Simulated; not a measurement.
# The band structure of NbTe₂, by element

A single layer of NbTe₂ with a hexagonal cell, 3.6 Å from its lowest to its highest nuclei; a = 3.720 Å in the plane. Calculated with the LDA functional (a plane-wave cutoff of 420 eV and 18 × 18 × 1 k-points). The size of the dots shows how much of each state lies on each element, as shares of the weight projected on atoms.

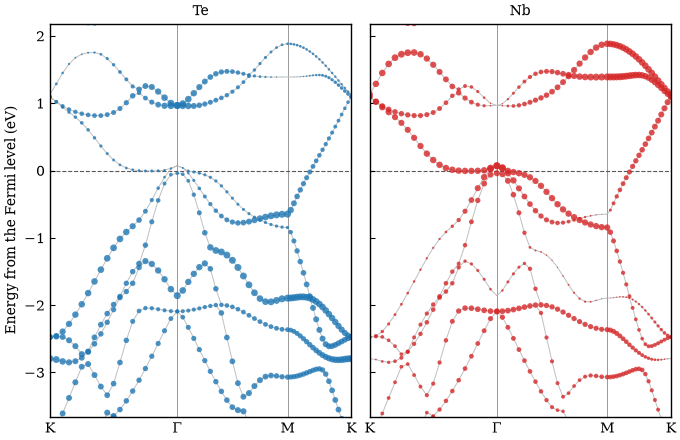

Within 0.3 eV of the Fermi level the states on these lines have 77 % of their weight on Nb and 23 % on Te. Spin–orbit coupling is left out.

Cost of the run (SCF, bands and DOS, LDA, NbTe2, 3 atoms, k-mesh 18×18×1, cutoff 420 eV): 8.2 s of wall time on 4 threads of Arm Neoverse V1, shared host.
